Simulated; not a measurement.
# AlGaN2: an energy map of one atom, part 2 of 2

Aim: for AlGaN2, map the energy of atom 3 (N) over a plane.

DFT LDA, scalar-relativistic, plane waves, PAW. The steps go on from the part before.

## (12) Point p = -0.100, q = 0.000

input.yaml reads:

```yaml
crystal:
  lattice:
    - [3.1152864692, 0.0, 0.0]
    - [0.0, 3.1152864692, 0.0]
    - [0.0, 0.0, 4.3843301683]
  atoms:
    - { symbol: Al, position: [0.5, 0.5, 0.5] }
    - { symbol: Ga, position: [0.0, 0.0, 0.0] }
    - { symbol: "N", position: [0.5, -0.0320997767, 0.7400513246] }
    - { symbol: "N", position: [0.0, 0.5, 0.2599486754] }
basis:
  ecutwfc: 420
kpoints:
  mp_grid: { grid: [8, 8, 6] }
hamiltonian:
  xc: lda
scf:
  occupations: { method: gaussian, width: 0.05 }
output:
  forces: true
  stress: true
  eigenvalues: true
```

Run with:

```sh
$ dft run input.yaml --threads 2 --pin off --max-ram 5120MiB --backend cpu --events-out ev --progress --plain --runs-dir out
```

What it wrote, shortened:

```text
[...]
SCF converged after 6 iterations
Free energy (F): -4971.803912 eV
[...]
E sigma→0 (E₀):  -4971.803912 eV
Fermi energy:    9.937602 eV
[...]
--- Forces (eV/Å), atoms counted from 1 ---
  atom   1  Al     0.00000000    -1.35481743    -0.28006910
  atom   2  Ga     0.00000000    -0.17756043    -0.03411237
  atom   3  N      0.00000000     1.77198164     0.31630437
  atom   4  N      0.00000000    -0.23958758    -0.00212329
[...]
--- Stress (GPa, compression-positive) ---
       -0.215899       0.000000       0.000000
        0.000000       1.163781       3.955147
        0.000000       3.955147       1.034710
  P = ⅓ Tr σ = 0.6609 GPa (6.609 kbar)
--- Band table (eV; the first three rows and the last of 130) ---
  k-point 0: bands = ["-7.1357", "-5.7249", "-4.7168", "-4.7149", "-4.6706", "-4.4967", "-3.1895", "2.7408", "6.0112", "6.0326", "8.1700", "8.4058", "8.4150", "11.4602", "11.9307", "15.9942", "19.5649"]
[...]
```

It took 2.6 s on 2 threads of Intel Xeon Platinum 8375C at 2.90GHz (Ice Lake), shared host; peak memory 0.45 GiB.

## (13) p = -0.100, q = 0.200

Changes to input.yaml since step 12:

```diff
@@ -8,3 +8,3 @@
     - { symbol: Ga, position: [0.0, 0.0, 0.0] }
-    - { symbol: "N", position: [0.5, -0.0320997767, 0.7400513246] }
+    - { symbol: "N", position: [0.5, -0.0320997767, 0.785668327] }
     - { symbol: "N", position: [0.0, 0.5, 0.2599486754] }
```

Run with:

```sh
$ dft run input.yaml --threads 2 --pin off --max-ram 5120MiB --backend cpu --events-out ev --progress --plain --runs-dir out
```

What it wrote, shortened:

```text
Warning: RAYON_NUM_THREADS=2 ignored (pool sized by the plan → 2); use --threads N
[...]
Pseudopotentials: kind: paw
Pseudopotential: Al, paw, valence charge 3, recommended cutoff 420 eV (normal), Al.paw
Pseudopotential: Ga, paw, valence charge 13, recommended cutoff 420 eV (normal), Ga.paw
Pseudopotential: N, paw, valence charge 5, recommended cutoff 420 eV (normal), N.paw
Functional definition: SPW92
[...]
Crystal: 4 atoms, lattice volume = 42.550 Å³
Basis set: ecut = 420 eV, 847 PW (Γ)
Bands: 17, of which v1, the nominal top of the filled ones, is band 13 counted from 1 (12 counted from 0)
Symmetry: 2 space group operations
Space group: Pm (ITA 6), of the structure as read, at distance tolerance 3.5e-5 Å
k-points: 130 of 384 (time reversal used)
[...]
SCF iter   1: F=—  HF=-4971.475198 eV  |F-HF|=—  |Δ(HF+E_count)|=         —  Δρ=1.08e-2  dr2=4.79e-2  ethr=1.77e-3  ⟨swp⟩=5.2  Hψ=10988  notcnv=0
[...]
SCF iter   6: F=-4971.460421 eV  HF=-4971.460421 eV  |F-HF|=3.47e-9  |Δ(HF+E_count)|=   2.19e-8  Δρ=3.66e-6  dr2=5.92e-9  ethr=3.85e-10  ⟨swp⟩=5.0  Hψ=10220  notcnv=0
[...]
SCF converged after 6 iterations
Free energy (F): -4971.460421 eV
[...]
E sigma→0 (E₀):  -4971.460421 eV
Fermi energy:    10.150184 eV
[...]
--- Forces (eV/Å), atoms counted from 1 ---
  atom   1  Al     0.00000000    -0.49163009     0.98284900
  atom   2  Ga     0.00000000     0.00895731     1.55192567
  atom   3  N      0.00000000     0.73770701    -3.71600718
  atom   4  N      0.00000000    -0.25501416     1.18125517
[...]
--- Stress (GPa, compression-positive) ---
       10.962739       0.000000       0.000000
        0.000000      -2.703393       1.220327
        0.000000       1.220326       1.779853
  P = ⅓ Tr σ = 3.3464 GPa (33.464 kbar)
--- Band table (eV; the first three rows and the last of 130) ---
  k-point 0: bands = ["-7.2305", "-5.8219", "-4.6466", "-4.5472", "-4.5243", "-4.2854", "-2.8730", "2.9130", "5.8657", "6.1959", "8.2857", "8.5201", "8.7633", "11.5370", "11.6921", "16.0042", "19.5788"]
[...]
```

Run time: 2.7 s. Hardware: 2 threads of Intel Xeon Platinum 8375C at 2.90GHz (Ice Lake), shared host; peak memory 0.44 GiB.

## (14) At p = 0.000, q = -0.100

Changes to input.yaml since step 13:

```diff
@@ -8,3 +8,3 @@
     - { symbol: Ga, position: [0.0, 0.0, 0.0] }
-    - { symbol: "N", position: [0.5, -0.0320997767, 0.785668327] }
+    - { symbol: "N", position: [0.5, 0.0, 0.7172428234] }
     - { symbol: "N", position: [0.0, 0.5, 0.2599486754] }
```

Run with:

```sh
$ dft run input.yaml --threads 2 --pin off --max-ram 5120MiB --backend cpu --events-out ev --progress --plain --runs-dir out
```

What it wrote, shortened:

```text
[...]
SCF converged after 6 iterations
Free energy (F): -4971.794362 eV
[...]
E sigma→0 (E₀):  -4971.794362 eV
Fermi energy:    9.934447 eV
[...]
--- Forces (eV/Å), atoms counted from 1 ---
  atom   1  Al     0.00000000     0.00000000    -0.76350614
  atom   2  Ga     0.00000000     0.00000000    -0.59512365
  atom   3  N      0.00000000     0.00000000     1.93528909
  atom   4  N      0.00000000     0.00000000    -0.57665448
[...]
--- Stress (GPa, compression-positive) ---
       -2.236021       0.000000       0.000000
        0.000000       4.857041       0.000000
        0.000000       0.000000      -0.844575
  P = ⅓ Tr σ = 0.5921 GPa (5.921 kbar)
--- Band table (eV; the first three rows and the last of 100) ---
  k-point 0: bands = ["-7.1299", "-5.6984", "-4.8102", "-4.7775", "-4.7563", "-4.6130", "-3.2970", "2.6875", "5.8924", "6.0571", "7.9661", "8.2800", "8.5024", "11.3665", "12.1304", "16.0096", "19.4732"]
[...]
```

It took 2 s on 2 threads of Intel Xeon Platinum 8375C at 2.90GHz (Ice Lake), shared host; peak memory 0.43 GiB.

## (15) At p = 0.000, q = 0.100

Changes to input.yaml since step 14:

```diff
@@ -8,3 +8,3 @@
     - { symbol: Ga, position: [0.0, 0.0, 0.0] }
-    - { symbol: "N", position: [0.5, 0.0, 0.7172428234] }
+    - { symbol: "N", position: [0.5, 0.0, 0.7628598258] }
     - { symbol: "N", position: [0.0, 0.5, 0.2599486754] }
```

Run with:

```sh
$ dft run input.yaml --threads 2 --pin off --max-ram 5120MiB --backend cpu --events-out ev --progress --plain --runs-dir out
```

What it wrote, shortened:

```text
[...]
SCF converged after 6 iterations
Free energy (F): -4971.792756 eV
[...]
E sigma→0 (E₀):  -4971.792756 eV
Fermi energy:    10.054803 eV
[...]
--- Forces (eV/Å), atoms counted from 1 ---
  atom   1  Al     0.00000000     0.00000000     0.64264340
  atom   2  Ga     0.00000000     0.00000000     0.75056372
  atom   3  N      0.00000000     0.00000000    -1.98101281
  atom   4  N      0.00000000     0.00000000     0.58780353
[...]
--- Stress (GPa, compression-positive) ---
        4.436354       0.000000       0.000000
        0.000000      -2.615619       0.000000
        0.000000       0.000000       0.684002
  P = ⅓ Tr σ = 0.8349 GPa (8.349 kbar)
--- Band table (eV; the first three rows and the last of 100) ---
  k-point 0: bands = ["-7.1638", "-5.7709", "-4.6633", "-4.6173", "-4.5821", "-4.3720", "-3.0283", "2.8313", "5.9496", "6.1093", "8.3448", "8.4047", "8.5725", "11.5371", "11.7695", "15.9986", "19.7734"]
[...]
```

Wall time 2.2 s (2 threads of Intel Xeon Platinum 8375C at 2.90GHz (Ice Lake), shared host); peak memory 0.43 GiB.

## (16) Point p = -0.100, q = -0.100

Changes to input.yaml since step 15:

```diff
@@ -8,3 +8,3 @@
     - { symbol: Ga, position: [0.0, 0.0, 0.0] }
-    - { symbol: "N", position: [0.5, 0.0, 0.7628598258] }
+    - { symbol: "N", position: [0.5, -0.0320997767, 0.7172428234] }
     - { symbol: "N", position: [0.0, 0.5, 0.2599486754] }
@@ -22 +22,5 @@
   eigenvalues: true
+  write_density: true
+  write_potential: true
+  elf: true
+  volumetric_format: npy
```

Run with:

```sh
$ dft run input.yaml --threads 2 --pin off --max-ram 5120MiB --backend cpu --events-out ev --progress --plain --runs-dir out
```

What it wrote, shortened:

```text
Warning: RAYON_NUM_THREADS=2 ignored (pool sized by the plan → 2); use --threads N
[...]
Pseudopotentials: kind: paw
Pseudopotential: Al, paw, valence charge 3, recommended cutoff 420 eV (normal), Al.paw
Pseudopotential: Ga, paw, valence charge 13, recommended cutoff 420 eV (normal), Ga.paw
Pseudopotential: N, paw, valence charge 5, recommended cutoff 420 eV (normal), N.paw
Functional definition: SPW92
[...]
Crystal: 4 atoms, lattice volume = 42.550 Å³
Basis set: ecut = 420 eV, 847 PW (Γ)
Bands: 17, of which v1, the nominal top of the filled ones, is band 13 counted from 1 (12 counted from 0)
Symmetry: 2 space group operations
Space group: Pm (ITA 6), of the structure as read, at distance tolerance 3.5e-5 Å
k-points: 130 of 384 (time reversal used)
[...]
SCF iter   1: F=—  HF=-4971.688240 eV  |F-HF|=—  |Δ(HF+E_count)|=         —  Δρ=1.16e-2  dr2=5.71e-2  ethr=1.77e-3  ⟨swp⟩=5.4  Hψ=11076  notcnv=0
[...]
SCF iter   6: F=-4971.671113 eV  HF=-4971.671113 eV  |F-HF|=1.66e-8  |Δ(HF+E_count)|=   2.97e-8  Δρ=5.77e-6  dr2=1.99e-8  ethr=3.85e-10  ⟨swp⟩=8.0  Hψ=15117  notcnv=0
[...]
SCF converged after 6 iterations
Free energy (F): -4971.671113 eV
[...]
E sigma→0 (E₀):  -4971.671113 eV
Fermi energy:    9.926855 eV
[...]
--- Forces (eV/Å), atoms counted from 1 ---
  atom   1  Al     0.00000000    -2.01440525    -1.12748802
  atom   2  Ga     0.00000000    -0.23190931    -0.61964927
  atom   3  N      0.00000000     2.48586768     2.32738490
  atom   4  N      0.00000000    -0.23954004    -0.58024281
[...]
--- Stress (GPa, compression-positive) ---
       -2.385545       0.000000       0.000000
        0.000000       6.556599       5.761896
        0.000000       5.761894       0.423733
  P = ⅓ Tr σ = 1.5316 GPa (15.316 kbar)
--- Band table (eV; the first three rows and the last of 130) ---
  k-point 0: bands = ["-7.1341", "-5.6993", "-4.8202", "-4.7864", "-4.7664", "-4.6244", "-3.3102", "2.6758", "5.9135", "6.0526", "7.9563", "8.2548", "8.4969", "11.3568", "12.1381", "16.0019", "19.4564"]
[...]
```

Run time: 3.5 s. Hardware: 2 threads of Intel Xeon Platinum 8375C at 2.90GHz (Ice Lake), shared host; peak memory 0.46 GiB.

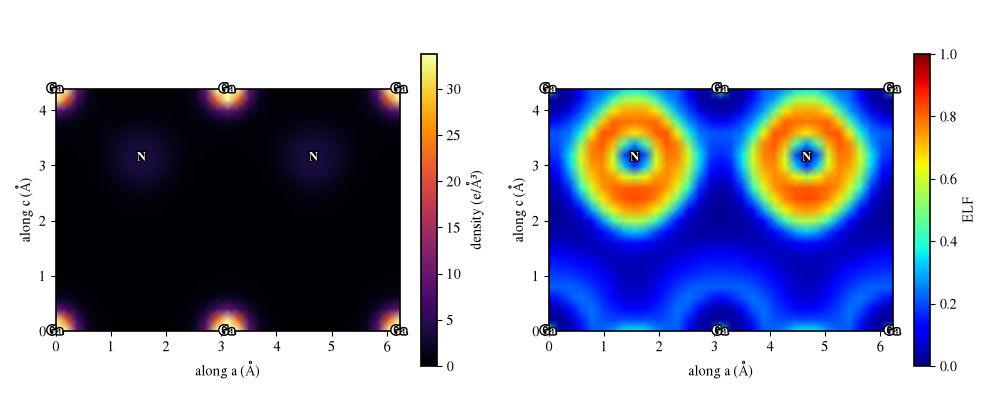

Density (left) and ELF (right) in a lattice plane of the grid's cell (edges 3.12 and 4.38 Å, at 0.000 of the third edge), which holds Ga and N. Only atoms in the plane are labelled; the density scale stops at 33.77 e/Å³. Both are smooth fields of the valence electrons: close to the nuclei they are not physical.

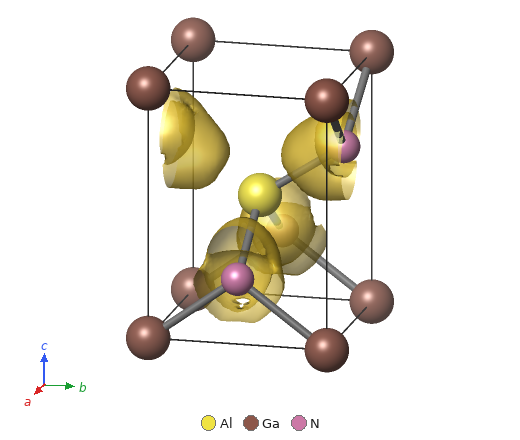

Surface of ELF = 0.77, drawn in one cell.

Maxima of ELF outside the ion cores: 0.90 on the N–Al line, 0.7 Å from N; 0.83 in the shell around N, 0.7 Å from N.

## (17) p = -0.100, q = 0.100

Changes to input.yaml since step 16:

```diff
@@ -8,3 +8,3 @@
     - { symbol: Ga, position: [0.0, 0.0, 0.0] }
-    - { symbol: "N", position: [0.5, -0.0320997767, 0.7172428234] }
+    - { symbol: "N", position: [0.5, -0.0320997767, 0.7628598258] }
     - { symbol: "N", position: [0.0, 0.5, 0.2599486754] }
@@ -22,5 +22 @@
   eigenvalues: true
-  write_density: true
-  write_potential: true
-  elf: true
-  volumetric_format: npy
```

Run with:

```sh
$ dft run input.yaml --threads 2 --pin off --max-ram 5120MiB --backend cpu --events-out ev --progress --plain --runs-dir out
```

What it wrote, shortened:

```text
Warning: RAYON_NUM_THREADS=2 ignored (pool sized by the plan → 2); use --threads N
[...]
Pseudopotentials: kind: paw
Pseudopotential: Al, paw, valence charge 3, recommended cutoff 420 eV (normal), Al.paw
Pseudopotential: Ga, paw, valence charge 13, recommended cutoff 420 eV (normal), Ga.paw
Pseudopotential: N, paw, valence charge 5, recommended cutoff 420 eV (normal), N.paw
Functional definition: SPW92
[...]
Crystal: 4 atoms, lattice volume = 42.550 Å³
Basis set: ecut = 420 eV, 847 PW (Γ)
Bands: 17, of which v1, the nominal top of the filled ones, is band 13 counted from 1 (12 counted from 0)
Symmetry: 2 space group operations
Space group: Pm (ITA 6), of the structure as read, at distance tolerance 3.5e-5 Å
k-points: 130 of 384 (time reversal used)
[...]
SCF iter   1: F=—  HF=-4971.748961 eV  |F-HF|=—  |Δ(HF+E_count)|=         —  Δρ=1.10e-2  dr2=5.10e-2  ethr=1.77e-3  ⟨swp⟩=5.3  Hψ=10999  notcnv=0
[...]
SCF iter   6: F=-4971.733342 eV  HF=-4971.733342 eV  |F-HF|=3.10e-9  |Δ(HF+E_count)|=   3.15e-8  Δρ=3.00e-6  dr2=4.57e-9  ethr=3.85e-10  ⟨swp⟩=5.0  Hψ=10318  notcnv=0
[...]
SCF converged after 6 iterations
Free energy (F): -4971.733342 eV
[...]
E sigma→0 (E₀):  -4971.733342 eV
Fermi energy:    10.052783 eV
[...]
--- Forces (eV/Å), atoms counted from 1 ---
  atom   1  Al     0.00000000    -0.85571311     0.43515769
  atom   2  Ga     0.00000000    -0.09797956     0.70550511
  atom   3  N      0.00000000     1.19846827    -1.72628375
  atom   4  N      0.00000000    -0.24475549     0.58562092
[...]
--- Stress (GPa, compression-positive) ---
        4.135535       0.000000       0.000000
        0.000000      -1.820345       2.427878
        0.000000       2.427878       1.494515
  P = ⅓ Tr σ = 1.2699 GPa (12.699 kbar)
--- Band table (eV; the first three rows and the last of 130) ---
  k-point 0: bands = ["-7.1648", "-5.7677", "-4.6678", "-4.6247", "-4.5896", "-4.3817", "-3.0423", "2.8209", "5.9495", "6.1274", "8.3449", "8.3585", "8.5825", "11.5231", "11.7766", "15.9957", "19.5976"]
[...]
```

It took 2.7 s on 2 threads of Intel Xeon Platinum 8375C at 2.90GHz (Ice Lake), shared host; peak memory 0.42 GiB.

## (18) The scan collected

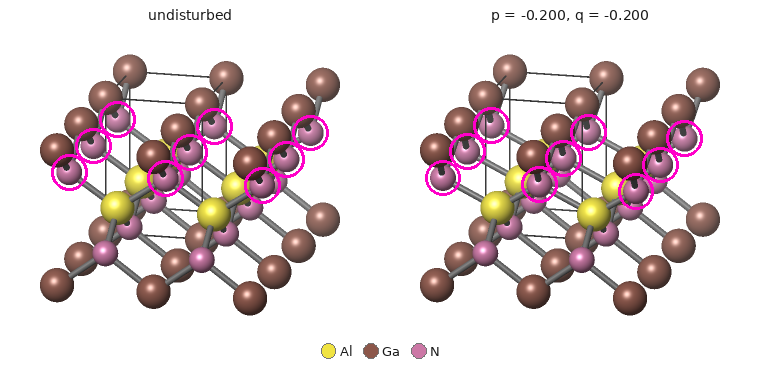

The undisturbed cell and the costliest point of the scan, at one scale, with neighbouring cells. Atom 3 and its images are ringed.

Energy above the undisturbed cell in eV/cell; points alike by symmetry are filled in, and a dash was not computed:

| p \ q | -0.200 | -0.100 | 0.000 | 0.100 | 0.200 |
| --- | --- | --- | --- | --- | --- |
| -0.200 | 1.068 | 0.603 | 0.360 | 0.343 | 0.546 |
| -0.100 | 0.550 | 0.221 | 0.088 | 0.158 | 0.431 |
| 0.000 | 0.383 | 0.097 | 0.000 | 0.099 | 0.395 |
| 0.100 | 0.550 | 0.221 | 0.088 | 0.158 | 0.431 |
| 0.200 | 1.068 | 0.603 | 0.360 | 0.343 | 0.546 |

Pressure in GPa:

```csv
p \ q,-0.200,-0.100,0.000,0.100,0.200
-0.200,7.7,4.4,2.7,2.6,4.1
-0.100,3.8,1.5,0.7,1.3,3.3
0.000,2.6,0.6,0.0,0.8,3.1
0.100,3.8,1.5,0.7,1.3,3.3
0.200,7.7,4.4,2.7,2.6,4.1
```

Gap on the mesh in eV:

```csv
p \ q,-0.200,-0.100,0.000,0.100,0.200
-0.200,2.63,2.85,3.01,2.89,2.70
-0.100,2.63,2.86,3.05,2.94,2.77
0.000,2.62,2.86,3.05,2.96,2.81
0.100,2.63,2.86,3.05,2.94,2.77
0.200,2.63,2.85,3.01,2.89,2.70
```

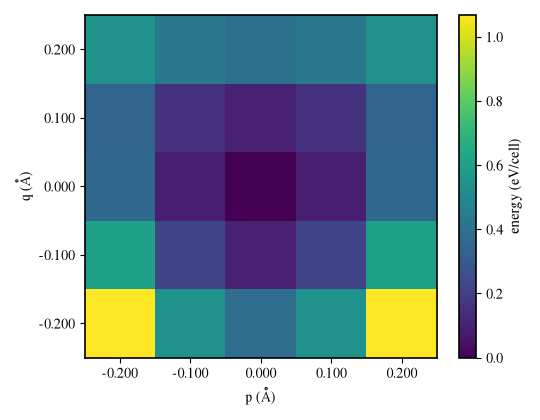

The energy map; blank cells were not computed.

## (19) What came out

What follows sums up all 2 parts.

| quantity | value |
| --- | --- |
| highest point | 1.068 eV/cell at (p, q) = (-0.200, -0.200) |
| lowest point away from the origin | 0.088 eV/cell at (-0.100, 0.000) |

What this shows: No computed point lies below the origin. Read as harmonic, the points at ±0.100 Å give force constants of 17.58 eV/Å² along p and 19.65 eV/Å² along q: the atom moves more easily along p. The gap on the mesh runs from 2.62 to 3.05 eV over the map.
